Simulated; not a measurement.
## Tc of Dy (P6_3/mmc) from its phonons

What Tc do the phonons of Dy (P6_3/mmc) give, and how does it depend on μ*? The cell shown first is the database's, unrelaxed.

Program: an electronic-structure code. Level of theory: DFT PBE, scalar-relativistic, plane waves, norm-conserving pseudopotentials, 4f of the trivalent lanthanide in the core. Results are calculated unless marked as measured.

## (1) Starting point

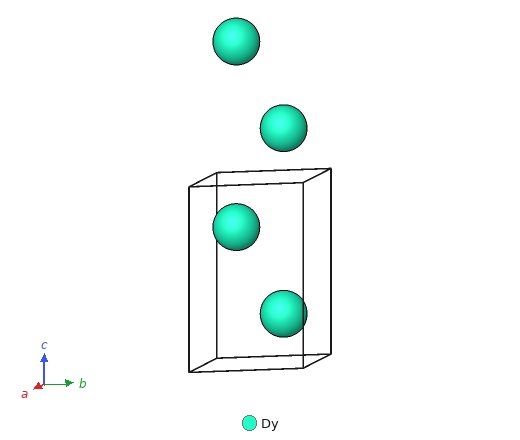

Start, viewed slightly off an axis; dysprosium teal. 1×1×2 cells are drawn.

## (2) Coupling and resistivity: the database cell, unrelaxed

The run that gives the couplings also evaluates McMillan's and Allen and Dynes's formulas and, where asked, the Eliashberg equations, over a range of μ*.

Input file input.yaml:

```yaml
crystal:
  lattice:
    - [3.5903, 0.0, 0.0]
    - [-1.79515, 3.1092910072, 0.0]
    - [0.0, 0.0, 5.6475]
  atoms:
    - { symbol: Dy, position: [0.3333333333, 0.6666666667, 0.25] }
    - { symbol: Dy, position: [0.6666666667, 0.3333333333, 0.75] }
kpoints:
  mp_grid: { grid: [9, 9, 4] }
hamiltonian:
  xc: pbe
  pseudopotentials:
    kind: nc
    paw: { Dy: "pseudopotentials/pbe/nc/lanthanide_3plus/Dy.nc.paw" }
scf:
  occupations: { method: methfessel_paxton, width: 0.2 }
output:
  eigenvalues: true
phonons:
  method: dfpt
  qmesh: [3, 3, 2]
  temperatures: { t_max: 1000, t_step: 50 }
  qpath:
    path:
      - [[0.0, 0.0, 0.0], [0.5, 0.0, 0.0], [0.33333333, 0.33333333, 0.0], [0.0, 0.0, 0.0], [0.0, 0.0, 0.5], [0.5, 0.0, 0.5], [0.33333333, 0.33333333, 0.5], [0.0, 0.0, 0.5]]
      - [[0.5, 0.0, 0.5], [0.5, 0.0, 0.0]]
      - [[0.33333333, 0.33333333, 0.5], [0.33333333, 0.33333333, 0.0]]
    npoints: 10
  electrical_resistivity:
    mesh: [12, 12, 8]
    temperatures: [20.0, 50.0, 80.0, 100.0, 150.0, 200.0, 273.0, 300.0, 400.0, 500.0, 600.0, 800.0]
  superconductivity: { mesh: [12, 12, 8], eliashberg_equations: false }
```

Launch:

```
$ dft run input.yaml --threads 4 --pin off --max-ram 10240MiB --backend cpu --events-out ev --progress --plain --runs-dir out
```

Numbers of over 12 decimals in the logs are rounded to 6 here.

Output:

```text
Engine: dft, aarch64-unknown-linux-gnu
Pseudopotentials: kind: nc
Pseudopotential: Dy, nc, valence charge 11, recommended cutoff 625.861884 eV (normal), <dir>
Functional definition: PBE
  parameter kappa = 0.804
  parameter beta = 0.066725
  exchange = pbe_x(kappa = kappa, mu = beta*pi^2/3)
  correlation = pbe_c(beta = beta)
Crystal: 2 atoms, lattice volume = 63.045 Å³
Basis set: ecut = 625.861884 eV, 2273 PW (Γ), exchange–correlation on 60×60×96 points (8 copies of the dense FFT grid, shifted against one another)
Bands: 15, of which v1, the nominal top of the filled ones, is band 11 counted from 1 (10 counted from 0)
Symmetry: 24 space group operations
k-points: 36 of 324
Non-local potential: Dy, projectors of the file, l = 0: 2, l = 1: 2, l = 2: 2, l = 3: 1
Initial density: superposition of atomic densities (chi_scale 0.1, normalization cell)
Initial wavefunctions: pseudopotential atomic-orbital guess
Functional: x = pbe(κ = 0.804, μ = 0.219515), c = pbe(β = 0.066725)
SCF iter   1: F=—  HF=-2362.311127 eV  |F-HF|=—  |Δ(HF+E_count)|=         —  Δρ=1.21e-2  dr2=1.35e-1  ethr=3.10e-3  ⟨swp⟩=5.8  Hψ=2700  notcnv=0
preconditioner: auto → Kerker (q_TF=auto, 2.289 Å⁻¹)  [metal: Δε(μ)=0.021 eV  Ē_g=2.825 eV  σ=0.200 eV  W_gap=0.09  n_scr=10 (ndim 8)  ℏωp=11.5 eV  f_vac=0.000  D(μ)=4.01/eV (n_scr^D=36)]
SCF iter   2: F=—  HF=-2362.291067 eV  |F-HF|=—  |Δ(HF+E_count)|=   2.01e-2  S|Δr|=    0.00e0  Δρ=8.05e-3  dr2=6.02e-2  ethr=6.15e-4  ⟨swp⟩=2.1  Hψ=1213  notcnv=0
SCF iter   3: F=—  HF=-2362.280922 eV  |F-HF|=—  |Δ(HF+E_count)|=   1.01e-2  S|Δr|=    0.00e0  Δρ=1.36e-3  dr2=7.42e-4  ethr=2.74e-4  ⟨swp⟩=2.7  Hψ=1028  notcnv=0
SCF iter   4: F=—  HF=-2362.280511 eV  |F-HF|=—  |Δ(HF+E_count)|=   4.12e-4  S|Δr|=    0.00e0  Δρ=3.98e-4  dr2=1.11e-4  ethr=3.37e-6  ⟨swp⟩=3.2  Hψ=1207  notcnv=0
SCF iter   5: F=—  HF=-2362.280459 eV  |F-HF|=—  |Δ(HF+E_count)|=   5.23e-5  S|Δr|=    0.00e0  Δρ=6.33e-5  dr2=2.41e-6  ethr=5.06e-7  ⟨swp⟩=3.4  Hψ=1247  notcnv=0
SCF iter   6: F=—  HF=-2362.280458 eV  |F-HF|=—  |Δ(HF+E_count)|=   9.36e-7  S|Δr|=    0.00e0  Δρ=7.70e-6  dr2=3.50e-8  ethr=1.09e-8  ⟨swp⟩=2.9  Hψ=1130  notcnv=0
SCF iter   7: F=—  HF=-2362.280458 eV  |F-HF|=—  |Δ(HF+E_count)|=   1.34e-8  S|Δr|=    0.00e0  Δρ=1.03e-6  dr2=7.12e-10  ethr=1.59e-10  ⟨swp⟩=3.5  Hψ=1279  notcnv=0
SCF iter   8: F=—  HF=-2362.280458 eV  |F-HF|=—  |Δ(HF+E_count)|=  3.50e-11  S|Δr|=    0.00e0  Δρ=1.30e-7  dr2=1.13e-11  ethr=3.24e-12  ⟨swp⟩=3.1  Hψ=1024  notcnv=0
SCF iter   9: F=-2362.280458 eV  HF=-2362.280458 eV  |F-HF|=0.00e0  |Δ(HF+E_count)|=  9.09e-13  S|Δr|=    0.00e0  Δρ=3.20e-8  dr2=5.58e-13  ethr=1.00e-12  ⟨swp⟩=11.0  Hψ=3653  notcnv=0
SCF 1 converged in 9 iterations: F = -2362.280458 eV  dr2 = 5.58e-13
NSCF: frozen V_eff on 36 k-points
NSCF: frozen V_eff on 75 k-points
DFPT response loops at q = (0, 0, 0) (fractional): preconditioner auto → Kerker (q_TF=auto, 2.289 Å⁻¹) (partly filled bands, converged f_vac=0.000); β = 1.00, the filter's whole step (`scf.mixing.beta` (0.50) is not read by the response loops under this deck's `scf.mixing.preconditioner`; to damp them name `kerker` or `kerker_dos`, under which they read `scf.mixing.beta`, and type it under 1.00, their step now; both keys bind the ground state too); Broyden in place of MSR1
NSCF: frozen V_eff on 150 k-points
DFPT response loops at q = (0, 0, -0.5) (fractional): mixed as the last ones told, above
NSCF: frozen V_eff on 270 k-points
DFPT response loops at q = (0, 0.333333, 0) (fractional): mixed as the last ones told, above
NSCF: frozen V_eff on 270 k-points
DFPT response loops at q = (0, 0.333333, -0.5) (fractional): mixed as the last ones told, above
NSCF: frozen V_eff on 270 k-points
DFPT response loops at q = (0.333333, 0.333333, 0) (fractional): mixed as the last ones told, above
NSCF: frozen V_eff on 270 k-points
DFPT response loops at q = (0.333333, 0.333333, -0.5) (fractional): mixed as the last ones told, above
SCF iter   1: F=—  HF=-2362.311127 eV  |F-HF|=—  |Δ(HF+E_count)|=         —  Δρ=1.21e-2  dr2=1.35e-1  ethr=3.10e-3  ⟨swp⟩=5.8  Hψ=2700  notcnv=0
SCF iter   2: F=—  HF=-2362.291067 eV  |F-HF|=—  |Δ(HF+E_count)|=   2.01e-2  S|Δr|=    0.00e0  Δρ=8.05e-3  dr2=6.02e-2  ethr=6.15e-4  ⟨swp⟩=2.1  Hψ=1213  notcnv=0
SCF iter   3: F=—  HF=-2362.280922 eV  |F-HF|=—  |Δ(HF+E_count)|=   1.01e-2  S|Δr|=    0.00e0  Δρ=1.36e-3  dr2=7.42e-4  ethr=2.74e-4  ⟨swp⟩=2.7  Hψ=1028  notcnv=0
SCF iter   4: F=—  HF=-2362.280511 eV  |F-HF|=—  |Δ(HF+E_count)|=   4.12e-4  S|Δr|=    0.00e0  Δρ=3.98e-4  dr2=1.11e-4  ethr=3.37e-6  ⟨swp⟩=3.2  Hψ=1207  notcnv=0
SCF iter   5: F=—  HF=-2362.280459 eV  |F-HF|=—  |Δ(HF+E_count)|=   5.23e-5  S|Δr|=    0.00e0  Δρ=6.33e-5  dr2=2.41e-6  ethr=5.06e-7  ⟨swp⟩=3.4  Hψ=1247  notcnv=0
SCF iter   6: F=—  HF=-2362.280458 eV  |F-HF|=—  |Δ(HF+E_count)|=   9.36e-7  S|Δr|=    0.00e0  Δρ=7.70e-6  dr2=3.50e-8  ethr=1.09e-8  ⟨swp⟩=2.9  Hψ=1130  notcnv=0
SCF iter   7: F=—  HF=-2362.280458 eV  |F-HF|=—  |Δ(HF+E_count)|=   1.34e-8  S|Δr|=    0.00e0  Δρ=1.03e-6  dr2=7.12e-10  ethr=1.59e-10  ⟨swp⟩=3.5  Hψ=1279  notcnv=0
SCF iter   8: F=—  HF=-2362.280458 eV  |F-HF|=—  |Δ(HF+E_count)|=  3.50e-11  S|Δr|=    0.00e0  Δρ=1.30e-7  dr2=1.13e-11  ethr=3.24e-12  ⟨swp⟩=3.1  Hψ=1024  notcnv=0
SCF iter   9: F=-2362.280458 eV  HF=-2362.280458 eV  |F-HF|=9.09e-13  |Δ(HF+E_count)|=  9.09e-13  S|Δr|=    0.00e0  Δρ=3.21e-8  dr2=5.75e-13  ethr=1.00e-12  ⟨swp⟩=3.4  Hψ=1337  notcnv=0
SCF 2 converged in 9 iterations: F = -2362.280458 eV  dr2 = 5.75e-13
NSCF: frozen V_eff on 36 k-points
NSCF: frozen V_eff on 36 k-points
[...]
SCF converged after 9 iterations
Stability not checked: this state was not tested for a lower state beside it, because cold or Methfessel-Paxton smearing, or corrected tetrahedra, fill the levels in a way that the test cannot read (fill_not_monotonic; see scf.lower_state_search)
Free energy (F): -2362.280458 eV
Harris-Foulkes:  -2362.280458 eV  (|F-HF|=0.00e0)
Internal energy: -2362.273683 eV  (E = F + TS)
E sigma→0 (E₀):  -2362.278764 eV
Entropy (-TS):   -0.006775 eV (-3.387 meV/atom)
Fermi energy:    10.320924 eV
--- Per-component energies (eV) ---
  E_band       = -250.604454
  E_kinetic    = 574.657322
  E_local      = -1122.238415  (includes V_loc(G=0)·N_el)
  E_nonlocal   = 47.647674
  E_hartree    = 324.878279
  E_xc         = -594.529125
  E_vxc        = -400.427605  (∫ρ·V_xc dr)
  E_ewald      = -1592.689418
  E_smearing   = -0.006775  (= −TS)
  E_closure    = -0.000000  (closes the sum)
  Σ components = -2362.280458   (vs F -2362.280458, Δ=0.00e0)
--- Band table (eV; the first three rows and the last of 36) ---
[...]
q = [0.3333, 0.3333, 0.0000] (star 2, 2 solved perturbations in 192 linear systems a pass and spin channel, the states on 135 of 324 k-point pairs; hermiticity 1.14e-9, symmetrization 1.14e-9): 75.80 75.80 77.67 77.67 93.91 103.27
  q = [0.3333, 0.3333, -0.5000] (star 2, 2 solved perturbations in 192 linear systems a pass and spin channel, the states on 135 of 324 k-point pairs; hermiticity 3.86e-9, symmetrization 2.11e-12): 43.10 43.10 93.79 93.79 96.62 96.62
  sum rule: each row above includes the acoustic sum rule's correction from the zone centre's row sums; it moved no ω² by more than (0.26 cm⁻¹)²
  mesh force constants: q→R imaginary residual 0.00e0; ASR residual 4.048e-5 → 0.000e0 eV/Å²; symmetrization residual 2.665e-15 eV/Å²
  interpolated dispersion: 93 rows × 6 modes
  density of states and harmonic sums: on the 21×21×12 q-mesh, interpolated from the force constants of a 3×3×2 supercell (no non-analytic term)
  largest difference from the sums on the solved wave vectors: F 4.69e-2 eV, S 6.13e-5 and C_V 1.43e-5 eV/K
  zero-point energy: 0.028119 eV/cell   skipped modes (ω ≤ 0): 3   left out of the sums: 9.45e-5 of the cell's modes: C_V's classical limit lies that fraction below 3 k_B per atom; for a crystal, a wire or a layer, F and S can be off by more, and a phonons.interpolated_qmesh denser along its periods is the remedy for the sampling
--- Electrical resistivity: potentials and phonons of a 3×3×2 supercell ---
  scattering by harmonic phonons alone, with no dipole-dipole term; scattering by other electrons, impurities, surfaces and spin disorder is left out, and so is spin–orbit coupling
  the resistivity is that of a variational response, whose dependence on the energy is improved iteratively
  at the Fermi level of each mesh (of a tensor a third of its trace):
           mesh   spin    states/(eV spin)  plasma energy (eV)         λ      λ_tr    ħω_log (meV)
        12×12×8                     1.8526              4.2026    0.7992    0.8724           7.845
          6×6×4                     1.8183              4.1040    0.7708    0.8834           8.131
  resistivity on the deck's mesh, µΩ·cm:
     T (K)       trace/3  mesh converged            xx            yy            zz    lowest order   relaxation time
     20.00     6.5088e-1              no     7.5084e-1     7.5084e-1     4.5098e-1       9.6702e-1         6.5486e-1
     50.00      7.1150e0              no      8.1445e0      8.1445e0      5.0560e0        7.6546e0          6.8671e0
     80.00      1.4198e1              no      1.6264e1      1.6264e1      1.0068e1        1.4725e1          1.3663e1
    100.00      1.8660e1              no      2.1387e1      2.1387e1      1.3208e1        1.9258e1          1.7953e1
    150.00      2.9380e1              no      3.3717e1      3.3717e1      2.0704e1        3.0267e1          2.8273e1
    200.00      3.9838e1              no      4.5782e1      4.5782e1      2.7950e1        4.1089e1          3.8353e1
    273.00      5.4934e1              no      6.3265e1      6.3265e1      3.8271e1        5.6801e1          5.2925e1
    300.00      6.0495e1              no      6.9727e1      6.9727e1      4.2030e1        6.2612e1          5.8297e1
    400.00      8.1072e1              no      9.3732e1      9.3732e1      5.5753e1        8.4225e1          7.8198e1
    500.00      1.0172e2              no      1.1794e2      1.1794e2      6.9282e1        1.0608e2          9.8179e1
    600.00      1.2246e2              no      1.4232e2      1.4232e2      8.2743e1        1.2826e2          1.1826e2
    800.00      1.6417e2              no      1.9132e2      1.9132e2      1.0987e2        1.7362e2          1.5852e2
  mean free path at 20 K (of a tensor a third of its trace): 217 nm by what each carries, 164 by the Fermi surface alone
  mean free path at 50 K (of a tensor a third of its trace): 17.2 nm by what each carries, 14.9 by the Fermi surface alone
  mean free path at 80 K (of a tensor a third of its trace): 8.36 nm by what each carries, 7.49 by the Fermi surface alone
  mean free path at 100 K (of a tensor a third of its trace): 6.33 nm by what each carries, 5.70 by the Fermi surface alone
  mean free path at 150 K (of a tensor a third of its trace): 4.01 nm by what each carries, 3.62 by the Fermi surface alone
  mean free path at 200 K (of a tensor a third of its trace): 2.96 nm by what each carries, 2.67 by the Fermi surface alone
  mean free path at 273 K (of a tensor a third of its trace): 2.14 nm by what each carries, 1.94 by the Fermi surface alone
  mean free path at 300 K (of a tensor a third of its trace): 1.95 nm by what each carries, 1.76 by the Fermi surface alone
  mean free path at 400 K (of a tensor a third of its trace): 1.46 nm by what each carries, 1.32 by the Fermi surface alone
  mean free path at 500 K (of a tensor a third of its trace): 1.17 nm by what each carries, 1.05 by the Fermi surface alone
  mean free path at 600 K (of a tensor a third of its trace): 0.983 nm by what each carries, 0.873 by the Fermi surface alone
  mean free path at 800 K (of a tensor a third of its trace): 0.757 nm by what each carries, 0.652 by the Fermi surface alone
  the resistivity times a path that all electrons share, by the Fermi surface of the deck's mesh alone (a third of the trace): 1.075e-15 Ω·m²
  not converged in the mesh (λ; λ_tr; the resistivity at 20 K by 22.07 %; the resistivity at 50 K by 31.34 %; the resistivity at 80 K by 33.34 %; the resistivity at 100 K by 33.78 %; the resistivity at 150 K by 34.40 %; the resistivity at 200 K by 34.95 %; the resistivity at 273 K by 35.45 %; the resistivity at 300 K by 35.48 %; the resistivity at 400 K by 35.29 %; the resistivity at 500 K by 34.33 %; the resistivity [...]
  vibrations of 18 cells: unjudged by the run; compare a larger repeat
  the changes of the potential over all sites missed a rigid shift's by 0.00 % (the site terms' by 0.00 %)
  at the force constants' own smearing the fine mesh and the k-points of their solves give squared frequencies that differ by 9.6 % of the larger at the most, at (0, 0, 0)
--- Superconductivity: potentials and phonons of a 3×3×2 supercell ---
  pairing by harmonic phonons, in the closed forms alone; spin fluctuations are left out, and so is spin–orbit coupling
           mesh         λ    ħω_log (meV)  μ* declared at (meV)
        12×12×8    0.7992           7.845                8.572
          6×6×4    0.7708           8.131                8.799
  λ by the species' shares of the modes' patterns: Dy 0.7992
  transition temperature on the deck's mesh (K), isotropic and anisotropic, restricted to the Fermi surface (FSR) and over the full bandwidth (FBW), and the last with the density of states resolved in a narrower window:
        μ*   McMillan   Allen–Dynes      iso. FSR      iso. FBW    aniso. FSR    aniso. FBW  narrow window
      0.08      4.833         5.057             -             -             -             -              -
      0.10      4.258         4.437             -             -             -             -              -
      0.12      3.705         3.849             -             -             -             -              -
      0.13      3.439         3.566             -             -             -             -              -
      0.14      3.179         3.293             -             -             -             -              -
      0.16      2.684         2.772             -             -             -             -              -
      0.20      1.799         1.851             -             -             -             -              -
  not judged without the Eliashberg equations: between neighbouring meshes, the two finest first, λ moves by 3.56 %
  vibrations of 18 cells: unjudged by the run; compare a larger repeat
  the changes of the potential over all sites missed a rigid shift's by 0.00 % (the site terms' by 0.00 %)
  at the force constants' own smearing the fine mesh and the k-points of their solves give squared frequencies that differ by 9.6 % of the larger at the most, at (0, 0, 0)
```

It took 4.6 min on 4 threads of Arm Neoverse V1, shared host; peak memory 2.2 GiB; 18 min of CPU time.

This run has no spin polarisation, although Dy can carry a moment.

This step gave:

* volume per atom: 31.52 Å³
* metallic on mesh: yes
* gap on the k-mesh: 0 eV
* zero point energy: 0.02812 eV/cell
* share of imaginary modes in the plain interpolation between solved wavevectors: 0
* highest frequency, solved or plainly interpolated: 107.3 cm⁻¹
* Debye temperature (second moment): 145 K
* resistivity at 300 K: 60.49 μΩ cm, mean of the axes
* coupling constant λ: 0.7992
* density of states at the Fermi level: 1.853 states/eV a spin and cell
* log mean phonon energy ħω_log: 7.845 meV
* transport coupling constant λ_tr: 0.8633, 0.8633, 0.8905 (xx, yy, zz)
* Drude plasma energy: 3.811, 3.811, 4.892 eV (xx, yy, zz)
* resistivity times mean free path: 12.64, 12.64, 6.984 × 10⁻¹⁶ Ω m² (xx, yy, zz)
* second-moment phonon energy ħω₂: 8.572 meV
* coupling λ by branch: 0.213, 0.185, 0.134, 0.113, 0.0842, 0.0707 (branches by rank of frequency)

Transition temperatures:

```
  μ*  McMillan Tc (K)  Allen–Dynes Tc (K)
0.08             4.83                5.06
 0.1             4.26                4.44
0.12             3.71                3.85
0.13             3.44                3.57
0.14             3.18                3.29
0.16             2.68                2.77
 0.2              1.8                1.85
```

(Continued in part 2 of 2.)

[Logs are printed without paths, hosts, clocks, repeated set-up lines and the standing remarks that a program may print on its own settings, such as how far it seeks lower states.]

[Hosts, paths, dates, database ids (printed as entryN), source tags and the programs' standing remarks are cut or masked in the printed files.]
